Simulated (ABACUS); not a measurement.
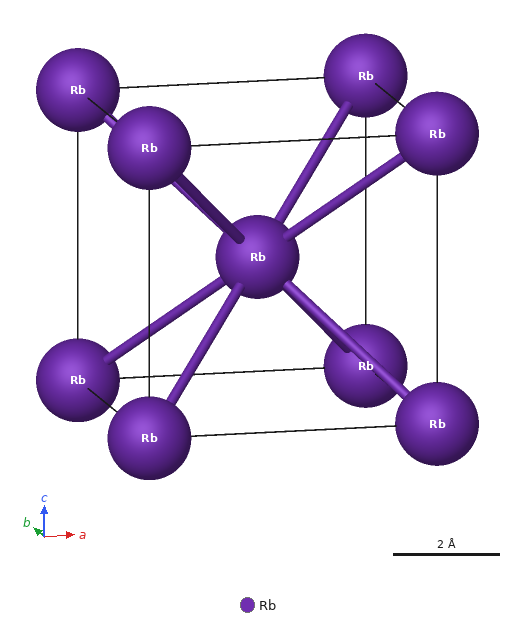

Fig. 1: The structure (ball-and-stick view of the cell 2 times as large as that of the calculation, set on its symmetry axes, seen slightly off an axis).

# Rb: band-structure run

System: Rb (1 atom in the cell).
Method: Kohn-Sham DFT of a periodic cell, PBE, unnamed-code NC PBE, no spin polarisation (ABACUS 3.10.1).

The structure derives from an entry of the Crystallography Open Database. It belongs to a series of runs on one base structure; here: bands on the converged density.

## Input
```
INPUT_PARAMETERS
suffix              Rb
calculation         nscf
basis_type          lcao
pseudo_dir          ./
orbital_dir         ./
symmetry            -1
dft_functional      pbe
ecutwfc             100.0
pseudo_rcut         10
nspin               1
nbands              14
ks_solver           genelpa
smearing_method     fd
smearing_sigma      0.00367493
scf_thr             1e-07
scf_nmax            100
mixing_type         broyden
mixing_beta         0.7
init_chg            file
out_band            1
```

## File STRU
```
ATOMIC_SPECIES
Rb 85.4678 Rb.upf

NUMERICAL_ORBITAL
Rb_confined-atom_10au_3s2p1d.orb

LATTICE_CONSTANT
1.8897261246

LATTICE_VECTORS
-2.8025000000 2.8025000000 2.8025000000
2.8025000000 -2.8025000000 2.8025000000
2.8025000000 2.8025000000 -2.8025000000

ATOMIC_POSITIONS
Cartesian

Rb
0.0
1
0.0000000000 0.0000000000 0.0000000000 1 1 1
```

## File KPT
```
K_POINTS
8
Line
0.00000000 0.00000000 0.00000000 10 // G
0.50000000 -0.50000000 0.50000000 10 // H
0.00000000 0.00000000 0.50000000 10 // N
0.00000000 0.00000000 0.00000000 10 // G
0.25000000 0.25000000 0.25000000 10 // P
0.50000000 -0.50000000 0.50000000 1 // H
0.25000000 0.25000000 0.25000000 10 // P
0.00000000 0.00000000 0.50000000 1 // N
```

Run on 4 threads of AMD EPYC (Zen 5), 16 GiB of memory available, shared host.

Launch command:
```bash
OMP_NUM_THREADS=1 mpirun -np 4 abacus > log
```

## Output
```
ABACUS v3.10.1

               Atomic-orbital Based Ab-initio Computation at UStc

 ------------------------------------------------------------------------------------

 READING GENERAL INFORMATION
                           global_out_dir = OUT.Rb/
                           global_in_card = INPUT
                               pseudo_dir = ./
                              orbital_dir = ./
                                    DSIZE = 4
                                    GSIZE = 1

 READING UNITCELL INFORMATION
                                    ntype = 1
                  lattice constant (Bohr) = 1.88973
              lattice constant (Angstrom) = 1

 READING ATOM TYPE 1
                               atom label = Rb
                      L=0, number of zeta = 3
                      L=1, number of zeta = 2
                      L=2, number of zeta = 1
             number of atom for this type = 1

                        TOTAL ATOM NUMBER = 1
CARTESIAN COORDINATES ( UNIT =       1.889726124600 Bohr ).
    atom                   x                   y                   z     mag                  vx                  vy                  vz
tauc_Rb1            0.0000000000        0.0000000000        0.0000000000  0.0000        0.0000000000        0.0000000000        0.0000000000

                          Volume (Bohr^3) = 594.146
                             Volume (A^3) = 88.0433

 Lattice vectors: (Cartesian coordinate: in unit of a_0)
              -2.8025             +2.8025             +2.8025
              +2.8025             -2.8025             +2.8025
              +2.8025             +2.8025             -2.8025
 Reciprocal vectors: (Cartesian coordinate: in unit of 2 pi/a_0)
                   +0           +0.178412           +0.178412
            +0.178412                  +0           +0.178412
            +0.178412           +0.178412                  +0
 The esolver type has been set to : ksdft_lcao

                PAO radial cut off (Bohr) = 10

 Read in pseudopotential file is Rb.upf
                     pseudopotential type = NC
          exchange-correlation functional = PBE
                 nonlocal core correction = 1
                        valence electrons = 9
                                     lmax = 3
                           number of zeta = 3
                     number of projectors = 7
                           L of projector = 0
                           L of projector = 0
                           L of projector = 1
                           L of projector = 1
                           L of projector = 2
                           L of projector = 2
                           L of projector = 3
     initial pseudo atomic orbital number = 5

 SETUP THE ELECTRONS NUMBER
            electron number of element Rb = 9
      total electron number of element Rb = 9
            AUTOSET number of electrons:  = 9
                           occupied bands = 5
                                   NLOCAL = 14
                                   NBANDS = 14
                                   NBANDS = 14
                                   NLOCAL = 14

%%%%%%%%%%%%%%%%%%%%%%%%%%%%%%%%%%%%%%%%%%%%%%%%%%%%%%%%%%%%%%%%%%%%%%%%%%%%%%%%%%%%%%%%%%%%%%%%%%%%%%%%%%
 Warning: the number of valence electrons in pseudopotential > 1 for Rb: [Kr] 5s1
 Pseudopotentials with additional electrons can yield (more) accurate outcomes, but may be less efficient.
 If you're confident that your chosen pseudopotential is appropriate, you can safely ignore this warning.
%%%%%%%%%%%%%%%%%%%%%%%%%%%%%%%%%%%%%%%%%%%%%%%%%%%%%%%%%%%%%%%%%%%%%%%%%%%%%%%%%%%%%%%%%%%%%%%%%%%%%%%%%%

 SETUP THE PLANE WAVE BASIS
 energy cutoff for charge/potential (unit:Ry) = 400
            fft grid for charge/potential = [ 60, 60, 60 ]
                        fft grid division = [ 3, 3, 3 ]
        big fft grid for charge/potential = [ 20, 20, 20 ]
                                     nbxx = 2000
                                     nrxx = 54000

 SETUP PLANE WAVES FOR CHARGE/POTENTIAL
                    number of plane waves = 80341
                         number of sticks = 2527

 PARALLEL PW FOR CHARGE/POTENTIAL
     PROC   COLUMNS(POT)             PW
        1            632          20086
        2            632          20086
        3            631          20084
        4            632          20085
 --------------- sum -------------------
        4           2527          80341
                            number of |g| = 519
                                  max |g| = 36.0962
                                  min |g| = 0.0636618

----------- Double Check Mixing Parameters Begin ------------
mixing_type: broyden
mixing_beta: 0.7
mixing_gg0: 1
mixing_gg0_min: 0.1
mixing_ndim: 8
----------- Double Check Mixing Parameters End ------------

 SETUP K-POINTS
                                    nspin = 1
                                   nkstot = 62
K-POINTS DIRECT COORDINATES
 KPOINTS    DIRECT_X    DIRECT_Y    DIRECT_Z  WEIGHT
       1  0.00000000  0.00000000  0.00000000  1.0000
       2  0.05000000 -0.05000000  0.05000000  1.0000
       3  0.10000000 -0.10000000  0.10000000  1.0000
       4  0.15000000 -0.15000000  0.15000000  1.0000
       5  0.20000000 -0.20000000  0.20000000  1.0000
       6  0.25000000 -0.25000000  0.25000000  1.0000
       7  0.30000000 -0.30000000  0.30000000  1.0000
       8  0.35000000 -0.35000000  0.35000000  1.0000
       9  0.40000000 -0.40000000  0.40000000  1.0000
      10  0.45000000 -0.45000000  0.45000000  1.0000
      11  0.50000000 -0.50000000  0.50000000  1.0000
      12  0.45000000 -0.45000000  0.50000000  1.0000
      13  0.40000000 -0.40000000  0.50000000  1.0000
      14  0.35000000 -0.35000000  0.50000000  1.0000
      15  0.30000000 -0.30000000  0.50000000  1.0000
      16  0.25000000 -0.25000000  0.50000000  1.0000
      17  0.20000000 -0.20000000  0.50000000  1.0000
      18  0.15000000 -0.15000000  0.50000000  1.0000
      19  0.10000000 -0.10000000  0.50000000  1.0000
      20  0.05000000 -0.05000000  0.50000000  1.0000
      21  0.00000000  0.00000000  0.50000000  1.0000
      22  0.00000000  0.00000000  0.45000000  1.0000
      23  0.00000000  0.00000000  0.40000000  1.0000
      24  0.00000000  0.00000000  0.35000000  1.0000
      25  0.00000000  0.00000000  0.30000000  1.0000
      26  0.00000000  0.00000000  0.25000000  1.0000
      27  0.00000000  0.00000000  0.20000000  1.0000
      28  0.00000000  0.00000000  0.15000000  1.0000
      29  0.00000000  0.00000000  0.10000000  1.0000
      30  0.00000000  0.00000000  0.05000000  1.0000
[... 32 further k points ...]

           k-point number in this process = 62
       minimum distributed K point number = 62

[... K-POINTS CARTESIAN COORDINATES: 62 rows ...]

[... K-POINTS DIRECT COORDINATES: 62 rows ...]

 SETUP PLANE WAVES FOR WAVE FUNCTIONS
     energy cutoff for wavefunc (unit:Ry) = 100
              fft grid for wave functions = [ 60, 60, 60 ]
                    number of plane waves = 11993
                         number of sticks = 709

 PARALLEL PW FOR WAVE FUNCTIONS
     PROC   COLUMNS(POT)             PW
        1            178           3001
        2            177           2997
        3            177           2997
        4            177           2998
 --------------- sum -------------------
        4            709          11993

 SET NONLOCAL PSEUDOPOTENTIAL PROJECTORS
 max number of nonlocal projetors among all species is 7

 -------------------------------------------
 NONSELF-CONSISTENT
 -------------------------------------------

 SETUP SEARCHING RADIUS FOR PROGRAM TO SEARCH ADJACENT ATOMS
                  longest orb rcut (Bohr) = 10
   longest nonlocal projector rcut (Bohr) = 1.74
                     search radius (Bohr) = 23.5
              searching radius is (Bohr)) = 23.5
         searching radius unit is (Bohr)) = 1.89
                         PeriodicBoundary = 1
                        Radius(unit:lat0) = 12.4
                                   glayer = [ 5, 5, 5 ]
                             glayer_minus = [ 4, 4, 4 ]

Find the coordinate range of the input atom(unit:lat0).
                                  min_tau = [ -33.6, -33.6, -33.6 ]
                                  max_tau = [ 33.6, 33.6, 33.6 ]
                                BoxNumber = [ 9, 9, 9 ]

 SETUP EXTENDED REAL SPACE GRID FOR GRID INTEGRATION
                          real space grid = [ 60, 60, 60 ]
                 big cell numbers in grid = [ 20, 20, 20 ]
             meshcell numbers in big cell = [ 3, 3, 3 ]
                        extended fft grid = [ 27, 27, 27 ]
                dimension of extened grid = [ 75, 75, 75 ]
                            UnitCellTotal = 125
              Atom number in sub-FFT-grid = 1
    Local orbitals number in sub-FFT-grid = 14
                                ParaV.nnr = 3185
                                 init_chg = file
 try to read charge from file
 Read in the charge density: OUT.Rb//Rb-CHARGE-DENSITY.restart

 LCAO ALGORITHM --------------- ION=   1  ELEC=   1--------------------------------
[... levels at 62 k points of this process ...]

 Density error is 0.00000000000
----------------------------------------------------------
     Energy           Rydberg                 eV
----------------------------------------------------------
 E_KohnSham     -54.0014788383       -734.7278126272
 E_KS(sigma->0) -54.0013597712       -734.7261926363
 E_Harris       -54.0014788383       -734.7278126272
 E_band         -8.6127028060        -117.1818333416
 E_one_elec     -26.2949414951       -357.7610329099
 E_Hartree      14.0115686760        190.6371719117
 E_xc           -13.8874036674       -188.9478203026
 E_Ewald        -27.8304642176       -378.6528913445
 E_entropy(-TS) -0.0002381342        -0.0032399818
 E_descf        0.0000000000         0.0000000000
 E_exx          0.0000000000         0.0000000000
 E_Fermi        0.1956120521         2.6614385058
----------------------------------------------------------

 charge density convergence is achieved
 final etot is -734.72781263 eV
 EFERMI = 2.6614385058 eV

 STATE ENERGY(eV) AND OCCUPATIONS    NSPIN == 1
 1/62 kpoint (Cartesian) = 0.0000 0.0000 0.0000 (2507 pws)
       1       -26.7476      0.0322581
       2       -10.7856      0.0322581
       3       -10.7856      0.0322581
       4       -10.7856      0.0322581
       5       0.130656      0.0322581
       6        6.96453    1.35659e-39
       7        6.96453    1.35659e-39
       8        6.96453    1.35659e-39
       9        7.97297    2.36177e-48
      10        7.97297    2.36177e-48
      11        15.0564        0.00000
      12        16.5665        0.00000
      13        16.5665        0.00000
      14        16.5665        0.00000

 2/62 kpoint (Cartesian) = 0.0000 0.017841 0.0000 (2507 pws)
       1       -26.7473      0.0322581
       2       -10.7892      0.0322581
       3       -10.7873      0.0322581
       4       -10.7873      0.0322581
       5       0.191699      0.0322581
       6        6.96882    1.24510e-39
       7        6.96882    1.24510e-39
       8        7.00128    6.50440e-40
       9        7.92436    6.24432e-48
      10        7.99287    1.58649e-48
      11        13.9124        0.00000
      12        16.4693        0.00000
      13        16.4693        0.00000
      14        17.7727        0.00000

 3/62 kpoint (Cartesian) = 0.0000 0.035682 0.0000 (2522 pws)
       1       -26.7466      0.0322581
       2       -10.7991      0.0322581
       3       -10.7925      0.0322581
       4       -10.7925      0.0322581
       5       0.372455      0.0322581
       6        6.98695    8.66353e-40
       7        6.98695    8.66353e-40
       8        7.10895    7.55150e-41
       9        7.78440    1.02598e-46
      10        8.03246    7.18638e-49
      11        12.4896    1.38758e-87
      12        16.1843        0.00000
      13        16.1843        0.00000
      14        19.3422        0.00000

 4/62 kpoint (Cartesian) = 0.0000 0.053524 0.0000 (2514 pws)
       1       -26.7456      0.0322581
       2       -10.8131      0.0322581
       3       -10.8006      0.0322581
       4       -10.8006      0.0322581
       5       0.666746      0.0322581
       6        7.03302    3.44800e-40
       7        7.03302    3.44800e-40
       8        7.27967    2.48410e-42
       9        7.56970    7.51635e-45
      10        8.02969    7.59589e-49
      11        11.3896    4.97524e-78
      12        15.7302        0.00000
      13        15.7302        0.00000
      14        20.6030        0.00000

 5/62 kpoint (Cartesian) = 0.0000 0.071365 0.0000 (2525 pws)
       1       -26.7443      0.0322581
       2       -10.8282      0.0322581
       3       -10.8109      0.0322581
       4       -10.8109      0.0322581
       5        1.06755      0.0322581
       6        7.12551    5.42273e-41
       7        7.12551    5.42273e-41
       8        7.30475    1.50419e-42
       9        7.50021    3.01695e-44
      10        7.90134    9.89453e-48
      11        10.6905    5.87490e-72
      12        15.1362        0.00000
      13        15.1362        0.00000
      14        21.4382        0.00000

 6/62 kpoint (Cartesian) = 0.0000 0.089206 0.0000 (2525 pws)
       1       -26.7429      0.0322581
       2       -10.8416      0.0322581
       3       -10.8226      0.0322581
       4       -10.8226      0.0322581
       5        1.57272      0.0322581
       6        7.01817    4.64044e-40
       7        7.28179    2.38102e-42
       8        7.28179    2.38102e-42
       9        7.63573    2.00661e-45
      10        7.75204    1.95979e-46
      11        10.3141    1.09313e-68
      12        14.4392        0.00000
      13        14.4392        0.00000
      14        21.8678        0.00000

[... levels at 56 further k points ...]

 --------------------------------------------
 !FINAL_ETOT_IS -734.7278126271551 eV
 --------------------------------------------

 Output bands in file: OUT.Rb/BANDS_1.dat
```

## Standard output
```
ABACUS v3.10.1

               Atomic-orbital Based Ab-initio Computation at UStc

%%%%%%%%%%%%%%%%%%%%%%%%%%%%%%%%%%%%%%%%%%%%%%%%%%%%%%%%%%%%%%%%%%%%%%%%%%%%%%%%%%%%%%%%%%%%%%%%%%%%%%%%%
 Warning: the number of valence electrons in pseudopotential > 1 for Rb: [Kr] 5s1
 Pseudopotentials with additional electrons can yield (more) accurate outcomes, but may be less efficient.
 If you're confident that your chosen pseudopotential is appropriate, you can safely ignore this warning.
%%%%%%%%%%%%%%%%%%%%%%%%%%%%%%%%%%%%%%%%%%%%%%%%%%%%%%%%%%%%%%%%%%%%%%%%%%%%%%%%%%%%%%%%%%%%%%%%%%%%%%%%%

 UNIFORM GRID DIM        : 60 * 60 * 60
 UNIFORM GRID DIM(BIG)   : 20 * 20 * 20
 ---------------------------------------------------------
 ---------------------------------------------------------
 SPIN    KPOINTS         PROCESSORS  THREADS     NBASE
 1       62              4           4           14
 ---------------------------------------------------------
 Use Systematically Improvable Atomic bases
 ---------------------------------------------------------
 ELEMENT ORBITALS        NBASE       NATOM       XC
 Rb      3s2p1d-10au     14          1
 ---------------------------------------------------------
 Initial plane wave basis and FFT box
 ---------------------------------------------------------
 -------------------------------------------
 NONSELF-CONSISTENT :
 -------------------------------------------
 START CHARGE      : file
 ITER       ETOT/eV          EDIFF/eV         DRHO     TIME/s
 GE1     -7.34727813e+02   0.00000000e+00   0.0000e+00   0.11
```

## Results in brief

| quantity | value |
| --- | --- |
| outcome | converged |
| space group (tolerance 0.01 Å) | Im-3m (229) |
| electrons treated | 9 |
| Fermi energy of the self-consistent step | 2.309 eV |
| peak memory | 0.4 GiB |

Points of doubt noted for this run: home made orbitals.
